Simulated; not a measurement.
# Optical response of a layer of Bi2TeS2 (model structure), part 2 of 2

Wanted: the polarisability per area and the absorbance of a Bi2TeS2 (model structure) sheet. The structure is a model built here, which may or may not match a known phase.

DFT, PBE, plane-wave PAW, default files, scalar-relativistic, independent-particle optical response without local fields.

So far: Starting point; Relaxation.

**3. Ground state and bands**

First the ground state: is it a metal or has it a gap?

This step: DFT, PBE, plane-wave PAW, default files, scalar-relativistic, ground state.

The cell differs from the one that the last finished run ended in (c 37.419 → 22.060 Å).

input.yaml

```yaml
crystal:
  lattice:
    - [4.1913125493, -3.0e-09, 0.0]
    - [2.0956562773, 3.6297831414, 0.0]
    - [0.0, 0.0, 22.06]
  atoms:
    - { symbol: Bi, position: [0.3333333333, 0.3333333333, 0.4011862386] }
    - { symbol: Bi, position: [0.6666666667, 0.6666666667, 0.5988137614] }
    - { symbol: Te, position: [0.0, 0.0, 0.5] }
    - { symbol: S, position: [0.3333333333, 0.3333333333, 0.6599181529] }
    - { symbol: S, position: [0.6666666667, 0.6666666667, 0.3400818471] }
kpoints:
  mp_grid: { grid: [7, 7, 1] }
  band_path:
    path:
      - [0.0, 0.0, 0.0]
      - [0.0, -0.5, 0.0]
      - [0.33333333, -0.33333333, 0.0]
      - [0.0, 0.0, 0.0]
    npoints: 20
scf:
  occupations: { method: fermi_dirac, width: 0.05 }
  n_extra_bands: 9
hamiltonian:
  xc: pbe
  pseudopotentials: { kind: paw }
output:
  forces: true
  stress: true
  populations: true
  write_bands: true
```

Command:

```console
dft run input.yaml --threads 4 --pin off --max-ram 8192MiB --backend cpu --events-out ev --progress --plain --runs-dir out
```

Numbers of over 12 decimals in the logs are rounded to 6 here.

What it wrote:

```text
[...]
Crystal: 5 atoms, lattice volume = 335.611 Å³
Basis set: ecut = 420 eV, 6487 PW (Γ), exchange–correlation on 60×60×300 points (8 copies of the dense FFT grid, shifted against one another)
Bands: 38, of which v1, the nominal top of the filled ones, is band 29 counted from 1 (28 counted from 0)
Symmetry: 12 space group operations
[...]
k-points: 8 of 49
[...]
SCF iter   1: F=—  HF=-33578.479388 eV  |F-HF|=—  |Δ(HF+E_count)|=         —  Δρ=1.32e-3  dr2=4.25e-2  ethr=1.77e-3  ⟨swp⟩=9.2  Hψ=1612  notcnv=0  defer=6
[...]
SCF iter   7: F=-33578.476531 eV  HF=-33578.476531 eV  |F-HF|=5.09e-10  |Δ(HF+E_count)|=   3.57e-7  Δρ=2.93e-6  dr2=5.58e-8  ethr=1.72e-10  ⟨swp⟩=14.6  Hψ=1789  notcnv=0
SCF 1 converged in 7 iterations: F = -33578.476531 eV  dr2 = 5.58e-8
[...]
NSCF: frozen V_eff on 61 k-points
SCF converged after 7 iterations
Free energy (F): -33578.476531 eV
[...]
Internal energy: -33578.476530 eV  (E = F + TS)
E sigma→0 (E₀):  -33578.476530 eV
Entropy (-TS):   -0.000001 eV (-0.000 meV/atom)
Fermi energy:    0.401947 eV
[...]
--- Forces (eV/Å), atoms counted from 1 ---
  atom   1  Bi    -0.00000000     0.00000000     0.00521473
  atom   2  Bi     0.00000000    -0.00000000    -0.00521473
  atom   3  Te    -0.00000000     0.00000000     0.00000000
  atom   4  S      0.00000000     0.00000000     0.00795682
  atom   5  S      0.00000000    -0.00000000    -0.00795682
  max |Σ_I F_I| component: 8.33e-17 eV/Å
--- Stress (GPa, compression-positive) ---
        0.017792      -0.000000       0.000000
        0.000000       0.017792      -0.000000
        0.000000      -0.000000       0.015958
  P = ⅓ Tr σ = 0.0172 GPa (0.172 kbar)
--- Band table (eV; the first three rows and the last of 8) ---
  k-point 0: bands = [... 25 lower, -1.0360, -1.0150, -0.2322, -0.2322, 1.0021, 1.8478, 1.8478, 2.6093, ... 5 higher]
  k-point 1: bands = [... 25 lower, -1.2790, -0.6568, -0.4786, -0.3240, 1.1132, 2.1100, 2.1213, 2.4483, ... 5 higher]
  k-point 2: bands = [... 25 lower, -1.4076, -1.1775, -0.5357, -0.5345, 1.3182, 2.3027, 2.4638, 3.2533, ... 5 higher]
  k-point 7: bands = [... 25 lower, -2.2521, -1.2448, -0.7149, -0.5502, 2.2801, 2.3912, 2.5682, 3.9824, ... 5 higher]
--- Löwdin populations: 5 sites ---
  site symbol       q [e]
     0     Bi     14.3039
     1     Bi     14.3039
     2     Te     16.3388
     3      S      6.4237
     4      S      6.4237
  spilling = 0.003552 (of n_electrons = 58.000000)
```

The job ended after 4.6 s (4 threads of Intel Xeon Platinum 8488C (Sapphire Rapids), shared host; peak memory 0.91 GiB).

Numbers from this step:

| Property | Result |
| --- | --- |
| free energy | -33578.4765 eV |
| Fermi energy | 0.4019 eV |
| gap by band count | 1.234 eV |
| electrons | 58 |
| symmetry operations | 12 |
| gap on the path | 1.234 eV |
| least direct gap on the path | 1.234 eV |

There is a gap, 1.23 eV on the path, so no carriers' term is needed. The cell is left with forces up to 0.01 eV/Å after its relaxation.

Electronic bands along the path, in eV, zero at the Fermi level; v1 is the highest filled band, c1 the lowest empty one:

| point | v4 | v3 | v2 | v1 | c1 | c2 | c3 | c4 |
| --- | --- | --- | --- | --- | --- | --- | --- | --- |
| Γ | -1.44 | -1.42 | -0.63 | -0.63 | 0.60 | 1.45 | 1.45 | 2.21 |
| M | -2.24 | -1.60 | -1.31 | -1.12 | 0.85 | 2.21 | 2.23 | 2.89 |
| K | -2.90 | -1.74 | -1.03 | -1.03 | 1.97 | 2.10 | 2.10 | 3.99 |
| Γ | -1.44 | -1.42 | -0.63 | -0.63 | 0.60 | 1.45 | 1.45 | 2.21 |

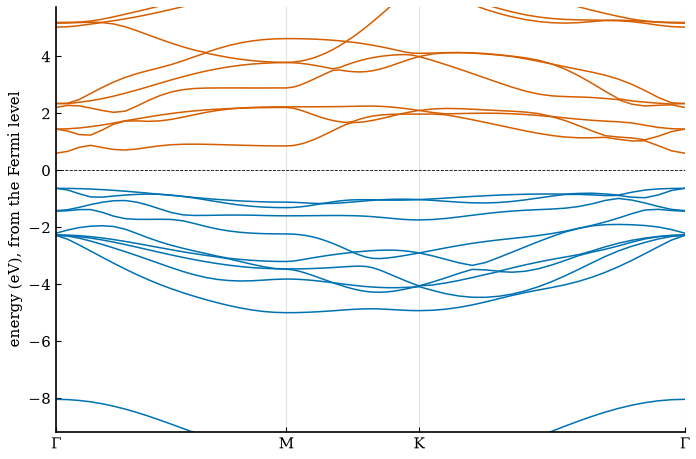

Electronic bands along the path; lines of filled and empty bands in two colours.

**4. Spectrum**

The spectrum is a sum over vertical transitions between filled and empty bands at the fixed density, so many empty bands are needed.

This step: DFT, PBE, plane-wave PAW, default files, scalar-relativistic, independent-particle optical response without local fields.

input.yaml, the sections that differ from step 3:

```yaml
kpoints:
  mp_grid: { grid: [7, 7, 1] }
scf:
  occupations: { method: fixed }
output:
  optics:
    e_range: [0, 12]
    de: 0.05
    sigma: 0.15
    nscf_kmesh: { grid: [12, 12, 1] }
    bands: { spectra_wanted_up_to: 12 }
# crystal, hamiltonian: as in step 3
```

What it wrote:

```text
[...]
Crystal: 5 atoms, lattice volume = 335.611 Å³
Basis set: ecut = 420 eV, 6487 PW (Γ)
Bands: 35, of which v1, the nominal top of the filled ones, is band 29 counted from 1 (28 counted from 0)
Symmetry: 12 space group operations
[...]
k-points: 8 of 49
[...]
SCF iter   1: F=—  HF=-33578.479538 eV  |F-HF|=—  |Δ(HF+E_count)|=         —  Δρ=1.33e-3  dr2=4.02e-2  ethr=1.77e-3  ⟨swp⟩=5.9  Hψ=1095  notcnv=0  defer=26
[...]
SCF iter  10: F=-33578.476521 eV  HF=-33578.476521 eV  |F-HF|=5.09e-11  |Δ(HF+E_count)|=  8.00e-11  Δρ=3.75e-8  dr2=5.56e-12  ethr=1.00e-12  ⟨swp⟩=12.2  Hψ=1475  notcnv=0
SCF 1 converged in 10 iterations: F = -33578.476521 eV  dr2 = 5.56e-12
[...]
output.optics: what the bands over the 83 summed would add to eps1, eps2 and the energy-loss function is held between a lower and an upper bound (9 Lanczos steps). eps1, eps2 and their loss function (loss_summed_bands) are given on every row as the summed bands alone make them. Along an axis, on a row where the two bounds hold the loss function to about 1 % of the greater of itself and 0.5 % of |1/eps|, its cell (loss_completed) is given, with the completed eps1 and eps2 that it is formed of (a cell that is left empty reads nan in the table and null in the record). The two bounds hold it so along every axis on all 241 rows up to 12.000 eV. [rest of the remark cut]
SCF converged after 10 iterations
Free energy (F): -33578.476521 eV
[...]
Internal energy: -33578.476521 eV  (E = F + TS)
E sigma→0 (E₀):  -33578.476521 eV
Fermi energy:    -0.232339 eV
[...]
--- Band table (eV; the first three rows and the last of 8) ---
  k-point 0: bands = [... 25 lower, -1.0360, -1.0150, -0.2323, -0.2323, 1.0021, 1.8478, 1.8478, 2.6093, ... 2 higher]
  k-point 1: bands = [... 25 lower, -1.2790, -0.6568, -0.4786, -0.3240, 1.1132, 2.1100, 2.1213, 2.4483, ... 2 higher]
  k-point 2: bands = [... 25 lower, -1.4076, -1.1776, -0.5357, -0.5346, 1.3182, 2.3027, 2.4638, 3.2533, ... 2 higher]
  k-point 7: bands = [... 25 lower, -2.2521, -1.2449, -0.7149, -0.5503, 2.2801, 2.3912, 2.5682, 3.9824, ... 2 higher]
```

It took 33 s on 4 threads; peak memory 1.3 GiB; 1.9 min of CPU time.

This step gave:

| Quantity | Value |
| --- | --- |
| static polarisability along x | 15.20 Å |
| onset (0.5 % absorbance, or the direct gap if higher) | 1.234 eV |
| strongest absorbance peak | 2.024 eV |
| peak absorbance | 29.14 % |
| least direct gap on the mesh | 1.234 eV |
| bands summed | 83 |
| spectra valid up to | 17.24 eV |
| program's estimate of the k-sum error in Im epsilon | 0.11 % |
| electrons in the f-sum | 33.14 |

The absorbance of the free sheet, E ∥ x or y has structure finer than the step of the table below, so its rows give means over 1 eV, whole bins alone (the curve runs from 0 to 12 eV). Peaks (eV: height): 2.0: 29.0, 2.8: 29.1, 7.4: 15.2.

Absorbance of the free sheet, E ∥ x or y against photon energy; means over each step:

| photon energy (eV) | absorbance of the free sheet, E ∥ x or y (%) |
| --- | --- |
| 1 | 1.67 |
| 2 | 21.2 |
| 3 | 24.8 |
| 4 | 15.2 |
| 5 | 11.3 |
| 6 | 11.2 |
| 7 | 11.6 |
| 8 | 11.4 |
| 9 | 8.77 |
| 10 | 8.04 |
| 11 | 8.68 |

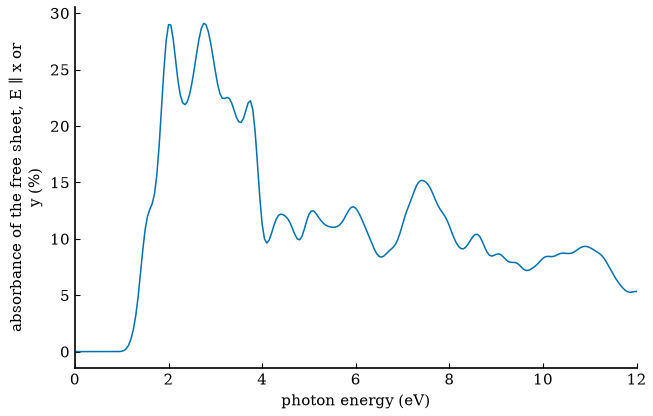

Absorbance of the free sheet, E ∥ x or y, plotted against photon energy.

The Im polarisability per area, E ∥ x or y has structure finer than the step of the table below, so its rows give means over 1 eV, whole bins alone (the curve runs from 0 to 12 eV). Peaks (eV: height): 2.0: 33.8, 2.8: 24.5.

Table of Im polarisability per area, E ∥ x or y by photon energy; means over each step:

| photon energy (eV) | Im polarisability per area, E ∥ x or y (Å) |
| --- | --- |
| 1 | 2.07 |
| 2 | 22.1 |
| 3 | 18.3 |
| 4 | 7.55 |
| 5 | 4.04 |
| 6 | 3.35 |
| 7 | 2.95 |
| 8 | 2.58 |
| 9 | 1.69 |
| 10 | 1.38 |
| 11 | 1.37 |

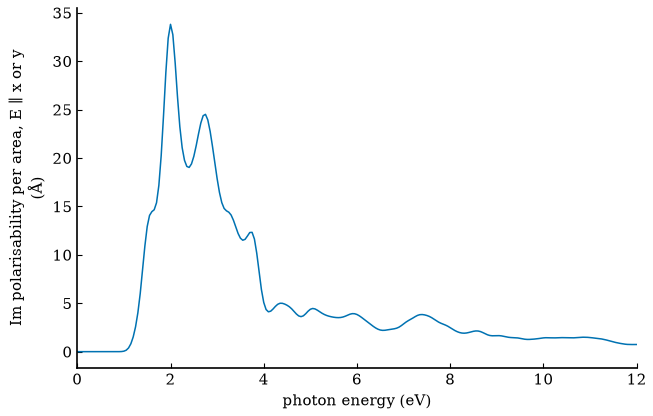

Im polarisability per area, E ∥ x or y against photon energy.

Table of Re polarisability per area, E ∥ x or y by photon energy:

| photon energy (eV) | Re polarisability per area, E ∥ x or y (Å) |
| --- | --- |
| 0.0 | 15.2 |
| 0.5 | 16.0 |
| 1.0 | 19.8 |
| 1.5 | 26.8 |
| 2.0 | 14.6 |
| 2.5 | 6.37 |
| 3.0 | -6.34 |
| 3.5 | -5.80 |
| 4.0 | -8.48 |
| 4.5 | -4.12 |
| 5.0 | -2.43 |
| 5.5 | -2.41 |
| 6.0 | -2.49 |
| 6.5 | -2.07 |
| 7.0 | -0.758 |
| 7.5 | -1.98 |
| 8.0 | -2.57 |
| 8.5 | -1.88 |
| 9.0 | -1.86 |
| 9.5 | -1.70 |
| 10.0 | -1.31 |
| 10.5 | -1.36 |
| 11.0 | -1.52 |
| 11.5 | -1.70 |
| 12.0 | -1.36 |

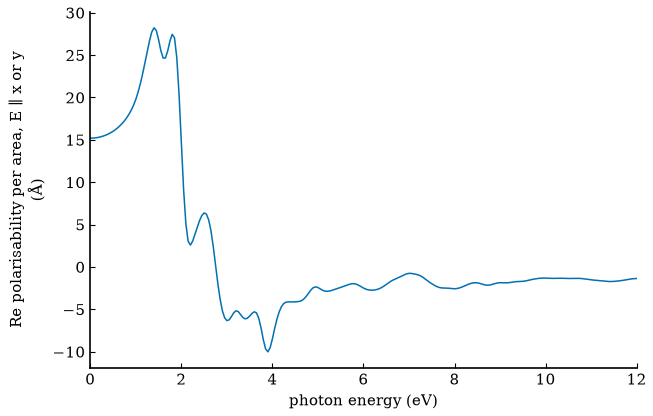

Re polarisability per area, E ∥ x or y, plotted against photon energy.

**5. Static response with local fields**

A static field by perturbation theory: the induced potential is included, and the Born charges come with it.

This step: DFT, PBE, plane-wave PAW, default files, scalar-relativistic, static field response by perturbation theory with local fields.

input.yaml, the sections that differ from step 4:

```yaml
crystal:
  lattice:
    - [4.1913125493, -3.0e-09, 0.0]
    - [2.0956562773, 3.6297831414, 0.0]
    - [0.0, 0.0, 22.06]
  atoms:
    - { symbol: Bi, position: [0.3333333333, 0.3333333333, 0.4011862386] }
    - { symbol: Bi, position: [0.6666666667, 0.6666666667, 0.5988137614] }
    - { symbol: Te, position: [0.0, 0.0, 0.5] }
    - { symbol: S, position: [0.3333333333, 0.3333333333, 0.6599181529] }
    - { symbol: S, position: [0.6666666667, 0.6666666667, 0.3400818471] }
  periodic: [true, true, false]
dielectric: {}
# kpoints, scf, hamiltonian: as in step 4
# output: removed
```

What it wrote:

```text
[...]
Warning: crystal.symmetry: narrowed to the stabiliser of the run's FFT grids — unitary ops 12 → 6. A dielectric: run reduces its k-points by its symmetry operations and, unless it solves one direction alone, fills in the field directions that it does not solve by them, which is exact only for operations that map its FFT grids onto themselves: under any other, a row that it fills in would bear another direction's share of the grids' error, or an atom's Born charges a like atom's. Excluded: 6 operations. The run can therefore solve more perturbations, solve them on more k-points, or both, and cost more. [rest of the remark cut]
[...]
Crystal: 5 atoms, lattice volume = 576.764 Å³
Basis set: ecut = 420 eV, 11113 PW (Γ), exchange–correlation on 60×60×512 points (8 copies of the dense FFT grid, shifted against one another)
Bands: 35, of which v1, the nominal top of the filled ones, is band 29 counted from 1 (28 counted from 0)
Symmetry: 12 space group operations
k-points: 16 of 49 (irreducible under 2 space group operations, time reversal used)
[...]
SCF iter   1: F=—  HF=-33578.480097 eV  |F-HF|=—  |Δ(HF+E_count)|=         —  Δρ=1.03e-3  dr2=4.15e-2  ethr=1.77e-3  ⟨swp⟩=7.9  Hψ=2510  notcnv=0  defer=57
[...]
SCF iter  10: F=-33578.476516 eV  HF=-33578.476516 eV  |F-HF|=8.73e-11  |Δ(HF+E_count)|=  4.37e-10  Δρ=7.06e-8  dr2=3.31e-11  ethr=1.00e-12  ⟨swp⟩=28.2  Hψ=4136  notcnv=0
the search or the solves at the SCF's close seem to have found levels that the self-consistency loop had missed (the run counts 1). By its estimate they hold under 1e-12 electrons; where the run keeps them, the occupations were computed again with them
SCF 1 converged in 10 iterations: F = -33578.476516 eV  dr2 = 3.31e-11
[...]
DFPT response loops at Γ: preconditioner auto → none (the input reference at scf.mixing.eps_inf says where Resta's filter doesn't serve); β = 0.50; Broyden in place of MSR1
── the response to a field inside a basis, on 10×10×1 k-points: an SCF that follows is theirs, and a resumed run solves both again ──
Bands: 30, of which v1, the nominal top of the filled ones, is band 29 counted from 1 (28 counted from 0)
k-points: 30
[...]
Eigensolver: Dense (30 Hₖ)
SCF iter   1: F=—  HF=-33578.457766 eV  |F-HF|=—  |Δ(HF+E_count)|=         —  Δρ=1.60e-4  dr2=3.18e-4  ethr=1.00e-1
[...]
SCF iter   6: F=-33578.457700 eV  HF=-33578.457700 eV  |F-HF|=3.19e-9  |Δ(HF+E_count)|=   8.94e-8  Δρ=6.66e-7  dr2=2.97e-9  ethr=1.75e-10
SCF 1 converged in 6 iterations: F = -33578.457700 eV  dr2 = 2.97e-9
[...]
SCF converged after 10 iterations
Free energy (F): -33578.476516 eV
[...]
Internal energy: -33578.476516 eV  (E = F + TS)
E sigma→0 (E₀):  -33578.476516 eV
Fermi energy:    -6.231497 eV
[...]
--- Band table (eV; the first three rows and the last of 16) ---
  k-point 0: bands = [... 25 lower, -7.0351, -7.0142, -6.2315, -6.2315, -4.9970, -4.1514, -4.1514, -3.3899, ... 2 higher]
  k-point 1: bands = [... 25 lower, -7.2782, -6.6560, -6.4778, -6.3232, -4.8860, -3.8892, -3.8779, -3.5509, ... 2 higher]
  k-point 2: bands = [... 25 lower, -7.4068, -7.1767, -6.5349, -6.5338, -4.6810, -3.6965, -3.5354, -2.7458, ... 2 higher]
  k-point 15: bands = [... 25 lower, -8.2513, -7.2441, -6.7141, -6.5495, -3.7191, -3.6080, -3.4309, -2.0168, ... 2 higher]
--- Dielectric response (ions clamped): 3 representative field directions + reference, inside a basis on a mesh of 100 k-points (Σ response iterations 21) ---
  ε∞ (high-frequency dielectric tensor):
        5.728031    -0.000000    -0.000000
       -0.000000     5.728031    -0.000000
       -0.000000    -0.000000     1.228569
  α∞ (the layer's polarisability for a field applied outside it; Å, Gaussian; ε∞ is over the cell's 37.911 Å):
       14.263881    -0.000000    -0.000000
       -0.000000    14.263881    -0.000000
       -0.000000    -0.000000     0.689563
  Born effective charges Z* (e; rows j = field, columns β = displacement):
    site 0:
         6.92905   -0.00000   -0.00000
        -0.00000    6.92905   -0.00000
        -0.00000   -0.00000    0.27021
    site 1:
         6.92905   -0.00000   -0.00000
        -0.00000    6.92905   -0.00000
        -0.00000   -0.00000    0.27021
    site 2:
        -3.96950    0.00000    0.00000
         0.00000   -3.96950    0.00000
         0.00000    0.00000   -0.27729
    site 3:
        -4.94430    0.00000    0.00000
         0.00000   -4.94430    0.00000
         0.00000    0.00000   -0.13156
    site 4:
        -4.94430    0.00000    0.00000
         0.00000   -4.94430   -0.00000
         0.00000    0.00000   -0.13156
  Z* charge neutrality: 1.122e-2 e pre-enforcement
  solved inside a basis spanned on kpoints, on 10×10×1 k-points transformed towards the longest dipole: ε∞ is read to err by 2.8e-2, Z* by 7.0e-2 e (field_mesh: kpoints solves on kpoints); Z* is corrected for what the basis lacks
```

Elapsed: 79 s, on 4 threads; peak memory 2.4 GiB.

Read-outs, printed or worked out from the files:

```
static polarisability along x : 14.26 Å
```

Polarisability per area with local fields (Å):

```
14.26  0.00  0.00
 0.00 14.26  0.00
 0.00  0.00  0.69
```

Diagonal elements. Born, by row:

| atom | Z*xx (e) | Z*yy (e) | Z*zz (e) |
| --- | --- | --- | --- |
| Bi1 | 6.929 | 6.929 | 0.27 |
| Bi2 | 6.929 | 6.929 | 0.27 |
| Te3 | -3.969 | -3.969 | -0.277 |
| S4 | -4.944 | -4.944 | -0.132 |
| S5 | -4.944 | -4.944 | -0.132 |

The principal values of the polarisability per area with local fields are 0.69, 14.26 and 14.26 Å.

**6. What came out**

```yaml
gap_on_the_path: 1.23 eV
least_direct_gap_on_the_path: 1.23 eV
static_polarisability_along_x: 15.2 Å
onset_0p5_absorbance_or_the_direct_gap_if_higher: 1.23 eV
strongest_absorbance_peak: 2.02 eV
peak_absorbance: 29.1 %
static_polarisability_along_x_static_response_with_local_fields: 14.3 Å
```

**Reading.** At this level (PBE, independent particles) the Bi2TeS2 sheet has a static in-plane polarisability of 15.20 Å (14.26 Å with local fields) and absorbs 22.8 % of green light at normal incidence. The gap on the path is direct, 1.23 eV. Lines 0.15 eV wide carry a tail of absorption under the direct gap, past the threshold already at 1.14 eV. In the base run the highest peak of the absorbance is 29.1 % of normally incident light, at 2.02 eV (E ∥ x, up to 12 eV). With local fields and the functional's kernel the static response is 14.3 against 15.2 for independent particles (-6 %). In the base spectrum excitons and phonon-assisted transitions are missing, and so are local fields; PBE gaps are as a rule too small, which pulls the onset down and the polarisability up, while the missing spin-orbit coupling works the other way with such heavy atoms. In the base run ε includes the program's bounded estimate of what the bands above those summed add. Spin-orbit coupling is left out although heavy atoms are present. In the base run the cell is 22.1 Å high, and the in-plane polarisability is (ε − 1) times that height over 4π; a run in another cell uses its own height.

[Logs are printed without paths, hosts, clocks, repeated set-up lines and the standing remarks that a program may print on its own settings, such as how far it seeks lower states.]

[Hosts, paths, dates, database ids (printed as entryN), source tags and the programs' standing remarks are cut or masked in the printed files.]
